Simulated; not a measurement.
# Single-point calculation of ZnH₂O

The run: single-point calculation of ZnH₂O. Method and program: RKS BLYP-D4/def2-TZVPP.

The geometry comes from this level: PBE0-D4/def2-TZVP.

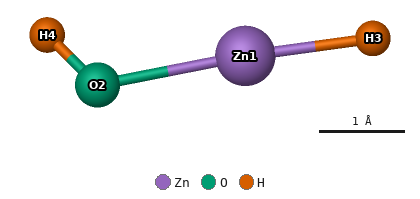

Figure 1. The structure (ball-and-stick view, seen at an oblique angle; atoms are numbered from 1 in the order of the input). Sticks mark near contacts.

## The input
```yaml
crystal:
  periodic: [false, false, false]
  atoms:
    - {symbol: Zn, position_ang: [-1.298948, -0.696389, 0.264828]}
    - {symbol: O, position_ang: [-0.309551, -1.601310, 1.427277]}
    - {symbol: H, position_ang: [-2.227194, 0.016231, -0.696088]}
    - {symbol: H, position_ang: [0.618570, -1.375573, 1.495813]}
basis:
  gaussian: {orbitals: def2-TZVPP}
hamiltonian: {xc: {name: BLYP}, dispersion: d4}
```

Command:
```bash
dft run in.yaml --threads 4 --pin off --events-out ev --progress --plain --max-ram 9574MiB
```

## What the program printed
```
Functional definition: BLYP
  name "BLYP"
  cite "Becke, Phys. Rev. A 38, 3098 (1988) doi:10.1103/PhysRevA.38.3098"
  cite "Lee, Yang & Parr, Phys. Rev. B 37, 785 (1988) doi:10.1103/PhysRevB.37.785"
  parameter beta = 0.0042
  parameter a = 0.04918
  parameter b = 0.132
  parameter c = 0.2533
  parameter d = 0.349
  exchange = b88_x(beta = beta)
  correlation = lyp_c(a = a, b = b, c = c, d = d)
768 factors; their error is unknown
mean field evaluation 1: about -50491.1763 eV, gradient 9.3e1 eV
mean field evaluation 2: about -50344.8200 eV, gradient 2.5e2 eV
mean field evaluation 4: about -50500.6949 eV, gradient 4.3e1 eV
mean field evaluation 8: about -50502.6904 eV, gradient 1.7e-1 eV
mean field evaluation 16: about -50502.6828 eV, gradient 1.8e-5 eV
mean field -50502.68283187 eV, -1855.9393621234 hartree, gradient 2.7e-5 eV, S^2 0.000000; 0 other end points of the search recorded, 0 dependent functions left out
reference -50502.68311488 eV, -1855.9393725236 hartree; 20, 20 occupied and 103, 103 virtual orbitals, 768 factors
Total energy: -50502.76422391 eV, -1855.9423532256 hartree
```

## Summary

```json
{"quantity": "outcome", "value": "converged"}
{"quantity": "total energy", "value": "−50502.7642 eV"}
{"quantity": "mean-field energy", "value": "−50502.6831 eV"}
{"quantity": "dispersion energy", "value": "−0.0811 eV"}
{"quantity": "SCF solution under orbital rotations", "value": "stable"}
{"quantity": "hardware", "value": "4 threads of Arm Neoverse V1, 23 GiB of memory available, shared host"}
{"quantity": "wall time", "value": "0.6 s (CPU time 1.9 s)"}
{"quantity": "peak memory", "value": "0.42 GiB"}
```
